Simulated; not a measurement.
# Where the states of MgTe lie

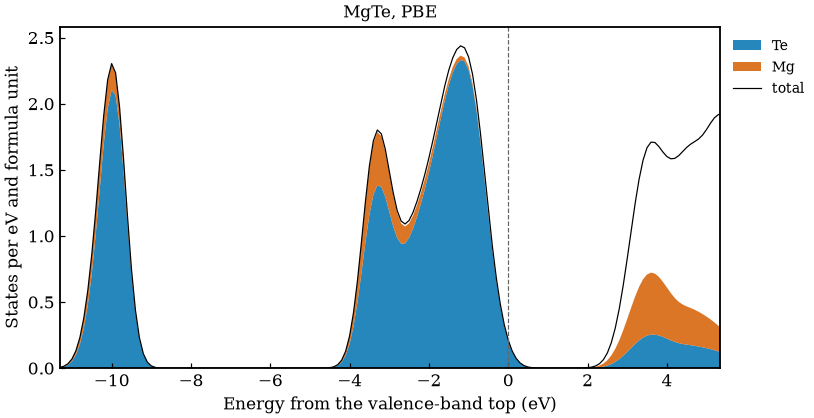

MgTe in the hexagonal space group P6₃mc, with a = 4.520 Å and c = 7.330 Å. A PBE calculation with spin–orbit coupling by the program (a plane-wave cutoff of 420 eV and 6 × 6 × 4 k-points); the density of states was taken on 12 × 12 × 6 k-points. The curves are smoothed (Gaussian, σ = 0.28 eV). Zero is the top of the valence band. Much of the empty weight without a curve is what the projection leaves unassigned; the run counts them as Mg 3p, though other empty shells have a part in them.

The uppermost 1 eV of the filled states is nearly all Te 5p (96 %). The gap is 2.3 eV wide. Two groups of filled states stand apart in the plot, 5.8 eV from each other: 6 electrons per formula unit between −3.8 and 0.0 eV (Te 5p leads) and 2 electrons per formula unit between −10.7 and −9.6 eV (Te 5s leads). The highest peak of filled states in the plot, at about −1.2 eV, is nearly all Te 5p (95 %).

PBE as a rule gives too small a gap.

The run (SCF, bands and DOS, PBE, spin-orbit, MgTe, 4 atoms, k-mesh 6×6×4, cutoff 420 eV, dense mesh 12×12×6) took 3.5 min on 2 threads of Arm Neoverse V2, shared host.
